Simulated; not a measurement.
## The complex V_C-V_C in C (Fd-3m) at charge +1

Aim: the structure, spin and electronic states of V_C-V_C in C (Fd-3m) with charge +1. The model is a cell of 128 host atoms with 2 C taken out.

Main program and level: unnamed code; plane-wave PAW DFT, PBEsol; relaxation and single points of a defect supercell at fixed charge in a uniform background.

**1. The starting structure**

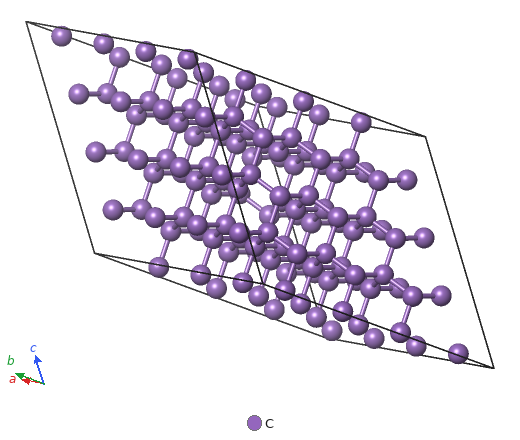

The cell as given, from a free direction (carbon purple). Bonds to atoms that aren't drawn are left out.

The cell holds 126 atoms: 126 C. Its edges and angles: a = 10.052 Å, b = 10.052 Å, c = 10.052 Å, α = 60.0°, β = 60.0°, γ = 60.0°. It derives from C (space group Fd-3m). Nearest the centre at fractional (0.406, 0.531, 0.531): C54 at 1.94 Å, C53 at 1.94 Å, C84 at 1.94 Å, C83 at 1.94 Å, C77 at 1.94 Å, C60 at 1.94 Å, C76 at 2.63 Å, C55 at 2.63 Å. The cell carries charge +1.

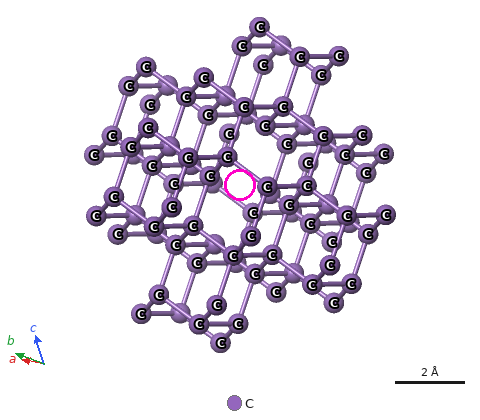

The atoms within 5 Å of the centre. A ring marks the centre wherever it is empty.

Screening for the image-charge correction: ε∞ = 5.87, ε0 = 5.87, from a response run on this crystal (DFPT, PBEsol) at that run's own cell.

The cell's shortest repeat is 10.1 Å.

The run is spin-polarised, with the moment locked to 1 μB.

**2. Relaxing the atoms, PBEsol**

Random displacements of about 0.05 Å break the site symmetry at the start, so that the relaxation can reach a distorted minimum if there is one. Forces are taken at one point at (¼, ¼, ¼). The cell holds 1 electron fewer than the neutral one, with a uniform background that keeps it neutral on the whole. The electron count is odd, so at least one spin is unpaired; this run locks the moment at 1 μB.

Contents of qp1_M1.relax/input.yaml:

```yaml
crystal:
  lattice:
    - [0.0, 1.77688093, 1.77688093]
    - [1.77688093, 0.0, 1.77688093]
    - [1.77688093, 1.77688093, 0.0]
  atoms:
    - { symbol: C, position: [0.0, 0.0, 0.0] }
    - { symbol: C, position: [0.25, 0.25, 0.25] }
  supercell: [4, 4, 4]
  defects: [{ vacancy: 84 }, { vacancy: 53 }]
total_charge: 1
basis:
  ecutwfc: 420
  xc_grid: 2
hamiltonian:
  xc: pbesol
  pseudopotentials: { kind: paw, paw: { folder: soft_1 }, xc_functional: pbe }
kpoints:
  mp_grid: { grid: [1, 1, 1], shift: [0.25, 0.25, 0.25] }
magnetization:
  spin_polarized: true
  initial_magnetization: 1
  spin_locking: { lock_magnetization: hard }
scf:
  occupations: { method: fixed }
  max_iter: 60
output:
  forces: true
  charged_corrections:
    epsilon: 5.87
    static_epsilon: 5.87
    defect_position: [0.40625, 0.53125, 0.53125]
relax:
  f_tol: 0.02
  max_steps: 80
  random_displacement: { amplitude: 0.05, seed: 46 }
checkpoint:
  write: "../qp1_M1.relax.run"
  compress: false
  write_wavefunctions: true
  write_every: 100000
```

On the command line:

```bash
> dft run input.yaml --threads 4 --pin off --max-ram 15073MiB --backend cpu --events-out ev --progress --plain --runs-dir out
```

Numbers of over 12 decimals in the logs are rounded to 6 here.

Output:

```text
[... repeated set-up lines and file paths are left out, and long positions are rounded to six places ...]
Engine: dft, aarch64-unknown-linux-gnu
Pseudopotentials: kind: paw
Pseudopotential: C, paw, valence charge 4, recommended cutoff 420 eV (normal), soft_1/C.paw
Functional definition: PBEsol
  exchange = pbesol_x
  correlation = pbesol_c
Crystal: 126 atoms, lattice volume = 718.100 Å³
Basis set: ecut = 420 eV, 14163 PW (Γ), exchange–correlation on 144×144×144 points (8 copies of the dense FFT grid, shifted against one another)
Bands: 378, of which v1, the nominal top of the filled ones, is band 252 counted from 1 (251 counted from 0)
Symmetry: 1 space group operations
k-points: 1
Non-local potential: C, projectors of the file, l = 0: 2, l = 1: 2, l = 2: 1
PAW form: soft (Blöchl's): semilocal exchange-correlation on the pseudo side does not see the compensation charge
PAW frozen core: C, regenerated for the run's functional, and the local potential with it (the file was generated under x = pbe(κ = 0.804, μ = 0.219515), c = pbe(β = 0.066725))
PAW one-centre angular grid: C, 110 points (default); XC on 64 Gauss nodes
Initial density: superposition of atomic densities (chi_scale 0.1, normalization cell)
Starting moments: Σ|m| = 1 μB on 126 of 126 sites
Initial wavefunctions: pseudopotential atomic-orbital guess
Functional: x = pbesol(κ = 0.804, μ = 0.123457), c = pbesol(β = 0.046)
SCF iter   1: F=—  HF=-31111.489502 eV  |F-HF|=—  |Δ(HF+E_count)|=         —  Δρ=7.00e-2 (↑6.93e-2 ↓7.00e-2)  dr2=9.94e1  dr2_m=1.17e-1  M=1.000 μB ∫|m|=1.002 μB  β_m=0.30  ethr=3.10e-3  ⟨swp⟩=5.0  Hψ=2556  notcnv=0  defer=248
preconditioner: auto → Resta (q_TF=auto, 2.571 Å⁻¹)  ε∞=4.3  [insulator: Δε(μ)=0.110 eV  Ē_g=17.052 eV  n_scr=180 (ndim 8)  ℏωp=31.1 eV  f_vac=0.000  ε∞_Penn≈4.3]
spin=Collinear: Resta preconditioning applied to the charge; magnetization (m = ρ↑ − ρ↓) channel mixes plain (no charge-response kernel on spin).
SCF iter   2: F=—  HF=-31093.476546 eV  |F-HF|=—  |Δ(HF+E_count)|=    1.80e1  Δρ=5.05e-2 (↑5.02e-2 ↓5.05e-2)  dr2=5.20e1  dr2_m=6.33e-2  M=1.000 μB ∫|m|=1.013 μB  β_m=0.65  ethr=3.10e-3  ⟨swp⟩=3.0  Hψ=1280  notcnv=0  defer=248
SCF iter   3: F=—  HF=-31074.174868 eV  |F-HF|=—  |Δ(HF+E_count)|=    1.93e1  Δρ=1.34e-2 (↑1.34e-2 ↓7.05e-3)  dr2=3.84e0  dr2_m=9.97e-2  M=1.000 μB ∫|m|=1.102 μB  β_m=0.57  ethr=3.10e-3  ⟨swp⟩=3.0  Hψ=1031  notcnv=0  defer=248
SCF iter   4: F=—  HF=-31073.593067 eV  |F-HF|=—  |Δ(HF+E_count)|=   5.82e-1  Δρ=4.16e-3 (↑4.16e-3 ↓2.99e-3)  dr2=2.31e-1  dr2_m=1.24e-2  M=1.000 μB ∫|m|=1.192 μB  β_m=0.68  ethr=7.64e-4  ⟨swp⟩=3.0  Hψ=815  notcnv=0  defer=249
SCF iter   5: F=—  HF=-31073.668781 eV  |F-HF|=—  |Δ(HF+E_count)|=   7.57e-2  Δρ=2.70e-3 (↑2.70e-3 ↓1.85e-3)  dr2=1.58e-1  dr2_m=5.16e-3  M=1.000 μB ∫|m|=1.234 μB  β_m=0.63  ethr=4.59e-5  ⟨swp⟩=3.0  Hψ=861  notcnv=0  defer=249
SCF iter   6: F=—  HF=-31073.674229 eV  |F-HF|=—  |Δ(HF+E_count)|=   5.45e-3  Δρ=1.84e-3 (↑1.84e-3 ↓5.87e-4)  dr2=3.14e-2  dr2_m=6.01e-3  M=1.000 μB ∫|m|=1.262 μB  β_m=0.68  ethr=3.15e-5  ⟨swp⟩=3.0  Hψ=679  notcnv=0  defer=249
SCF iter   7: F=—  HF=-31073.679335 eV  |F-HF|=—  |Δ(HF+E_count)|=   5.11e-3  Δρ=8.81e-4 (↑8.81e-4 ↓2.71e-4)  dr2=5.90e-3  dr2_m=1.74e-3  M=1.000 μB ∫|m|=1.297 μB  β_m=0.84  ethr=6.25e-6  ⟨swp⟩=2.5  Hψ=759  notcnv=0  defer=249
SCF iter   8: F=—  HF=-31073.680575 eV  |F-HF|=—  |Δ(HF+E_count)|=   1.24e-3  Δρ=6.85e-4 (↑6.85e-4 ↓1.60e-4)  dr2=5.66e-3  dr2_m=8.97e-4  M=1.000 μB ∫|m|=1.311 μB  β_m=0.73  ethr=1.17e-6  ⟨swp⟩=2.5  Hψ=903  notcnv=0  defer=244
SCF iter   9: F=—  HF=-31073.680636 eV  |F-HF|=—  |Δ(HF+E_count)|=   6.16e-5  Δρ=3.48e-4 (↑3.48e-4 ↓8.58e-5)  dr2=8.50e-4  dr2_m=2.86e-4  M=1.000 μB ∫|m|=1.317 μB  β_m=0.87  ethr=1.13e-6  ⟨swp⟩=2.0  Hψ=643  notcnv=0  defer=246
SCF iter  10: F=—  HF=-31073.680936 eV  |F-HF|=—  |Δ(HF+E_count)|=   2.99e-4  Δρ=1.79e-4 (↑1.79e-4 ↓6.48e-5)  dr2=2.40e-4  dr2_m=8.02e-5  M=1.000 μB ∫|m|=1.315 μB  β_m=0.93  ethr=1.69e-7  ⟨swp⟩=2.5  Hψ=970  notcnv=0  defer=249
SCF iter  11: F=—  HF=-31073.681040 eV  |F-HF|=—  |Δ(HF+E_count)|=   1.04e-4  Δρ=9.29e-5 (↑9.29e-5 ↓5.69e-5)  dr2=9.15e-5  dr2_m=2.61e-5  M=1.000 μB ∫|m|=1.306 μB  β_m=0.95  ethr=4.78e-8  ⟨swp⟩=2.5  Hψ=1027  notcnv=0  defer=249
SCF iter  12: F=—  HF=-31073.681092 eV  |F-HF|=—  |Δ(HF+E_count)|=   5.21e-5  Δρ=4.27e-5 (↑3.44e-5 ↓4.27e-5)  dr2=3.82e-5  dr2_m=3.95e-6  M=1.000 μB ∫|m|=1.294 μB  β_m=0.87  ethr=1.82e-8  ⟨swp⟩=3.0  Hψ=1040  notcnv=0  defer=249
SCF iter  13: F=—  HF=-31073.681093 eV  |F-HF|=—  |Δ(HF+E_count)|=   5.55e-7  Δρ=8.69e-5 (↑8.69e-5 ↓7.59e-6)  dr2=7.89e-5  dr2_m=1.28e-5  M=1.000 μB ∫|m|=1.292 μB  β_m=0.73  ethr=7.59e-9  ⟨swp⟩=2.5  Hψ=978  notcnv=0  defer=249
SCF iter  14: F=—  HF=-31073.681099 eV  |F-HF|=—  |Δ(HF+E_count)|=   6.17e-6  Δρ=3.40e-5 (↑3.40e-5 ↓7.45e-6)  dr2=1.21e-5  dr2_m=2.08e-6  M=1.000 μB ∫|m|=1.287 μB  β_m=0.74  ethr=7.59e-9  ⟨swp⟩=2.5  Hψ=874  notcnv=0  defer=249
SCF iter  15: F=—  HF=-31073.681100 eV  |F-HF|=—  |Δ(HF+E_count)|=   1.52e-6  Δρ=6.48e-6 (↑6.48e-6 ↓2.01e-6)  dr2=4.18e-7  dr2_m=9.17e-8  M=1.000 μB ∫|m|=1.284 μB  β_m=0.72  ethr=1.99e-9  ⟨swp⟩=3.5  Hψ=1732  notcnv=0
SCF iter  16: F=-31073.681100 eV  HF=-31073.681100 eV  |F-HF|=1.95e-8  |Δ(HF+E_count)|=   1.21e-7  Δρ=2.04e-6 (↑2.04e-6 ↓8.16e-7)  dr2=3.78e-8  dr2_m=9.74e-9  M=1.000 μB ∫|m|=1.283 μB  ethr=8.30e-11  ⟨swp⟩=3.0  Hψ=1293  notcnv=0
SCF 1 converged in 16 iterations: F = -31073.681100 eV  dr2 = 3.78e-8
  greatest PAW one-centre occupation: 0.668 electrons in one spin orbital (limit 2), on the C atom at site 83 (counted from 0), in its partial waves of l = 0
relax step   1: F+E_penalty+E_count = -31073.68110034 eV  Δ(F+E_penalty+E_count) = +0.000e0 eV  max|allowed force component| = 3.525e0 eV/Å  Δτ_max = 0.0000 Å  (16 SCF iters, dr2 threshold 1.00e-5 eV, accepted)
[... the SCF cycles and remarks between the steps are left out from here to the last step ...]
relax step   2: F+E_penalty+E_count = -31080.14380986 eV  Δ(F+E_penalty+E_count) = -6.463e0 eV  max|allowed force component| = 1.717e0 eV/Å  Δτ_max = 0.1061 Å  (10 SCF iters, dr2 threshold 1.00e-4 eV, accepted)
relax step   3: F+E_penalty+E_count = -31081.63238404 eV  Δ(F+E_penalty+E_count) = -1.489e0 eV  max|allowed force component| = 2.238e-1 eV/Å  Δτ_max = 0.0552 Å  (10 SCF iters, dr2 threshold 1.00e-4 eV, accepted)
relax step   4: F+E_penalty+E_count = -31081.64165816 eV  Δ(F+E_penalty+E_count) = -9.274e-3 eV  max|allowed force component| = 1.443e-1 eV/Å  Δτ_max = 0.0165 Å  (11 SCF iters, dr2 threshold 3.13e-6 eV, accepted)
relax step   5: F+E_penalty+E_count = -31081.65185646 eV  Δ(F+E_penalty+E_count) = -1.020e-2 eV  max|allowed force component| = 1.443e-2 eV/Å  Δτ_max = 0.0073 Å  (10 SCF iters, dr2 threshold 1.30e-6 eV, accepted)
iter 1 solved again at ethr=4.34e-12 eV; its pass at ethr=3.10e-3 eV (dr2=2.18e-8 eV) is discarded
SCF iter   1: F=—  HF=-31081.651856 eV  |F-HF|=—  |Δ(HF+E_count)|=         —  Δρ=1.49e-6 (↑1.49e-6 ↓6.62e-7)  dr2=2.18e-8  dr2_m=5.59e-9  M=1.000 μB ∫|m|=1.149 μB  β_m=0.30  ethr=4.34e-12  ⟨swp⟩=1.0  Hψ=1692  notcnv=0  defer=240
iter 2 did not close the SCF: its close was put off for a magnetic moment that had not settled (scf_convergence_deferred on its scf_iter line)
SCF iter   2: F=-31081.651856 eV  HF=-31081.651856 eV  |F-HF|=2.75e-9  |Δ(HF+E_count)|=  4.04e-10  Δρ=9.07e-7 (↑9.07e-7 ↓6.97e-7)  dr2=3.04e-9  dr2_m=3.72e-9  M=1.000 μB ∫|m|=1.149 μB  β_m=0.45  ethr=4.33e-12  ⟨swp⟩=2.5  Hψ=1217  notcnv=0
iter 3 did not close the SCF: its close was put off for a magnetic moment that had not settled (scf_convergence_deferred on its scf_iter line)
SCF iter   3: F=-31081.651856 eV  HF=-31081.651856 eV  |F-HF|=1.95e-9  |Δ(HF+E_count)|=   4.49e-9  Δρ=7.88e-7 (↑7.88e-7 ↓5.12e-7)  dr2=1.49e-9  dr2_m=2.64e-9  M=1.000 μB ∫|m|=1.149 μB  β_m=0.72  ethr=1.00e-12  ⟨swp⟩=1.0  Hψ=1767  notcnv=0
iter 4 did not close the SCF: its close was put off for a magnetic moment that had not settled (scf_convergence_deferred on its scf_iter line)
SCF iter   4: F=-31081.651856 eV  HF=-31081.651856 eV  |F-HF|=3.64e-11  |Δ(HF+E_count)|=   6.22e-9  Δρ=3.73e-7 (↑3.55e-7 ↓3.73e-7)  dr2=8.55e-10  dr2_m=7.57e-10  M=1.000 μB ∫|m|=1.149 μB  β_m=0.80  ethr=1.00e-12  ⟨swp⟩=1.0  Hψ=1779  notcnv=0
SCF iter   5: F=-31081.651856 eV  HF=-31081.651856 eV  |F-HF|=3.20e-10  |Δ(HF+E_count)|=   2.41e-9  Δρ=2.75e-7 (↑2.75e-7 ↓1.15e-7)  dr2=7.13e-10  dr2_m=1.82e-10  M=1.000 μB ∫|m|=1.149 μB  ethr=1.00e-12  ⟨swp⟩=1.0  Hψ=1757  notcnv=0
SCF 6 converged in 5 iterations: F = -31081.651856 eV  dr2 = 7.13e-10
relax step   6: F+E_penalty+E_count = -31081.65185648 eV  Δ(F+E_penalty+E_count) = -2.397e-8 eV  max|allowed force component| = 1.436e-2 eV/Å  Δτ_max = 0.0000 Å  (5 SCF iters, accepted)
NSCF: frozen V_eff on 1 k-points
the band table was solved once a step of the walk had ended and its energy, with any forces and stress, was formed, with the checks that follow a solve (3663 applications of the Hamiltonian). They found nothing against the state; [...]
SCF converged after 5 iterations
Magnetization: 1.0000 μB (252.0000 up, 251.0000 down)
Absolute magnetization: 1.1515 μB (∫|ρ↑−ρ↓|, with the PAW one-centre terms)
Spin contamination: 0.0145 ħ² per cell (⟨S²⟩ above its minimum at these occupations)
Per-site moments (μB) at R_I (Å): [(0.000171722, 0.634270), (0.000210447, 0.634163), (0.000441549, 0.634256), [... 123 left out ...]
Free energy (F): -31081.651856 eV
Harris-Foulkes:  -31081.651856 eV  (|F-HF|=3.20e-10)
Internal energy: -31081.651856 eV  (E = F + TS)
E sigma→0 (E₀):  -31081.651856 eV
Fermi energy:    13.883374 (↑ 13.883374, ↓ 12.917179) eV
--- Per-component energies (eV) ---
  E_band       = 2099.898401
  E_kinetic    = 11297.633725
  E_local      = -7505.788577  (includes V_loc(G=0)·N_el)
  E_nonlocal   = 2894.154891
  E_hartree    = 1888.415214
  E_xc         = -5958.799222
  E_vxc        = -7380.885445  (∫ρ·V_xc dr)
  E_paw        = -12104.132046  (= ΣΔE_a)
  E_vpaw       = -982.049084  (= ΣTr[D̂ρ^β])
  E_aug_tail   = 0.002545  (compensation charges beyond the density's cutoff)
  E_ewald      = -21595.797048
  E_core_change = 2.658661  (= ΣΔE_core)
  E_smearing   = -0.000000  (= −TS)
  E_closure    = -0.000000  (closes the sum)
  E_deformation_potential = 21.467516  (in the stress; not in F)
  Σ components = -31081.651856   (vs F -31081.651856, Δ=0.00e0)
--- Forces (eV/Å), atoms counted from 1 ---
  atom   1  C      0.00012901     0.00000988     0.00048531
  atom   2  C      0.00134375     0.00390463     0.00367592
  [... 50 atoms left out ...]
  atom  53  C     -0.00304336     0.00480056    -0.00781384
  atom  54  C     -0.00336914    -0.01363959     0.00575358
  [... 5 atoms left out ...]
  atom  60  C      0.00770608     0.00871990     0.00003504
  [... 16 atoms left out ...]
  atom  77  C     -0.01312930     0.00466318    -0.01435841
  atom  78  C     -0.00230130    -0.00556146     0.00248604
  [... 4 atoms left out ...]
  atom  83  C      0.00764883     0.00119011     0.00932081
  atom  84  C     -0.00483648    -0.00757801     0.00951990
  atom  85  C     -0.00182472    -0.00371262    -0.00593123
  [... 3 atoms left out ...]
  atom  89  C     -0.00024552     0.00527352    -0.01044030
  [... 1 atom left out ...]
  atom  91  C      0.01070453     0.00636542    -0.00067696
  [... 35 atoms left out ...]
  max |Σ_I F_I| component: 1.23e-5 eV/Å
--- Charged-cell corrections in eV (Makov–Payne, q = +1.000 e, ε = 5.870) ---
  F (periodic)     = -31081.651856  (uncorrected; the corrections below are reported, never added to it)
  E_corr1          = +0.395605  (monopole, q²α_M/2εL)
  F Makov-Payne    = -31081.256252  (F + E_corr1; no measured alignment; for a localised charge, not one spread in a band: unchecked)
  no potential alignment in this run, which stands beside a crystal: run the host's input off dft write-host-input, and read the two finished runs by dft place-levels (neither reads a slab, a wire or a sheet, whose cell leaves a vacuum)
--- Band table (eV) ---
  k-point 0 ↑: bands = ["-8.2844", "-7.4304", "-6.8982", "-6.8549", [... 370 left out ...] "24.0278", "24.0536", "24.1027", "24.1068"]
  k-point 0 ↓: bands = ["-8.2767", "-7.4229", "-6.8937", "-6.8496", [... 370 left out ...] "24.0442", "24.0669", "24.1120", "24.1242"]
--- Relaxed structure (6 steps of the walk, 6 accepted, 0 SCFs on fresh bases) ---
  F+E_penalty+E_count = -31081.65185648 eV   max|allowed force component| = 1.436e-2 eV/Å
  atoms:
    - { symbol: C, position: [0.000379, -0.000362, 0.000155] }
    - { symbol: C, position: [0.063129, 0.062091, 0.062588] }
    [... 50 atoms left out ...]
    - { symbol: C, position: [0.245000, 0.495275, 0.495604] }
    - { symbol: C, position: [0.244064, 0.499466, 0.761202] }
    [... 5 atoms left out ...]
    - { symbol: C, position: [0.244041, 0.760499, 0.499986] }
    [... 16 atoms left out ...]
    - { symbol: C, position: [0.569348, 0.301391, 0.562626] }
    - { symbol: C, position: [0.500320, 0.255476, 0.745139] }
    [... 4 atoms left out ...]
    - { symbol: C, position: [0.569337, 0.562114, 0.301664] }
    - { symbol: C, position: [0.568428, 0.566447, 0.567191] }
    - { symbol: C, position: [0.500040, 0.499748, 0.748306] }
    [... 3 atoms left out ...]
    - { symbol: C, position: [0.500297, 0.744607, 0.255953] }
    [... 1 atom left out ...]
    - { symbol: C, position: [0.500026, 0.747619, 0.500297] }
    [... 35 atoms left out ...]
```

The job ended after 3.9 min (4 threads of Arm Neoverse V2, shared host; peak memory 3.2 GiB).

Step by step:

```tsv
step	energy less that of the first step (eV)	largest force component (eV/Å)
1	0.0000	3.5247
2	-6.4627	1.7170
3	-7.9513	0.2238
4	-7.9606	0.1443
5	-7.9708	0.0144
6	-7.9708	0.0144
```

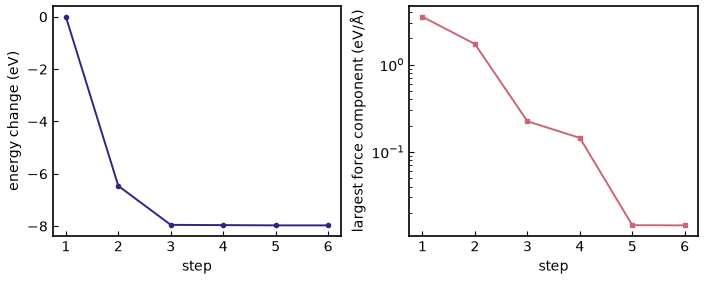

Energy and largest force along the relaxation.

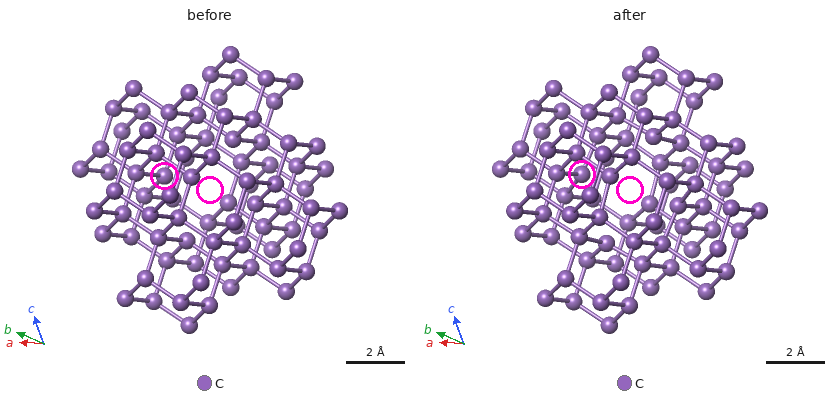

Before and after: the atoms that start within 5 Å of the centre. C84, which moves most, is ringed if it is among them. A ring with no atom in it marks the empty centre.

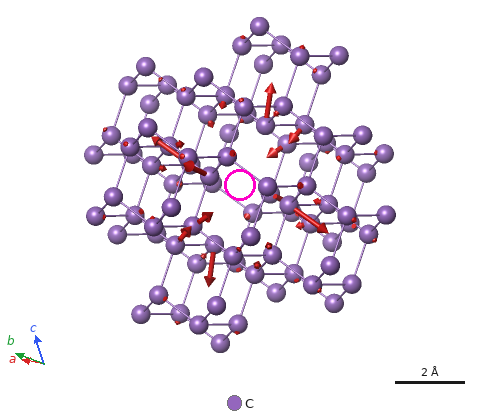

Displacements in the relaxation from the typed sites near the centre, exaggerated, the mean shift taken out; the longest in the cell stands for 0.12 Å. A ring marks the centre wherever it is empty.

The atoms that moved most (Å, from the sites as typed, ahead of the random displacement, the mean shift of all atoms taken out):

```tsv
atom	dx	dy	dz	length
C84	0.063	0.071	0.070	0.118
C53	-0.063	-0.071	-0.070	0.118
C54	0.078	0.033	-0.046	0.097
C83	-0.078	-0.033	0.045	0.096
C60	0.076	-0.047	0.032	0.095
C77	-0.076	0.045	-0.031	0.094
C78	0.006	-0.036	0.041	0.055
C48	-0.006	-0.040	0.037	0.055
```

The largest force component ends at 0.0144 eV/Å, within the tolerance of 0.02 eV/Å. The energy fell by 7.97 eV, counted from the randomly displaced start.

Neighbours of the ideal centre at the end:

```tsv
atom	distance (Å)
C60	2.024
C54	2.029
C83	2.029
C77	2.031
C53	2.045
C84	2.051
C59	2.572
C89	2.574
C48	2.577
C78	2.579
C52	2.605
C46	2.607
C91	2.607
C61	2.607
C82	2.610
C55	2.611
```

(Continued in part 2 of 2.)

[Logs are printed without paths, hosts, clocks, repeated set-up lines and the standing remarks that a program may print on its own settings, such as how far it seeks lower states.]

[Hosts, paths, dates, database ids (printed as entryN), source tags and the programs' standing remarks are cut or masked in the printed files.]

[A defect's name tells the site on which it was built; relaxed atoms can leave that site.]

[For some hosts the program warned that the k-mesh of the response run may be too coarse for force constants and the static dielectric constant; such warnings are not shown here.]
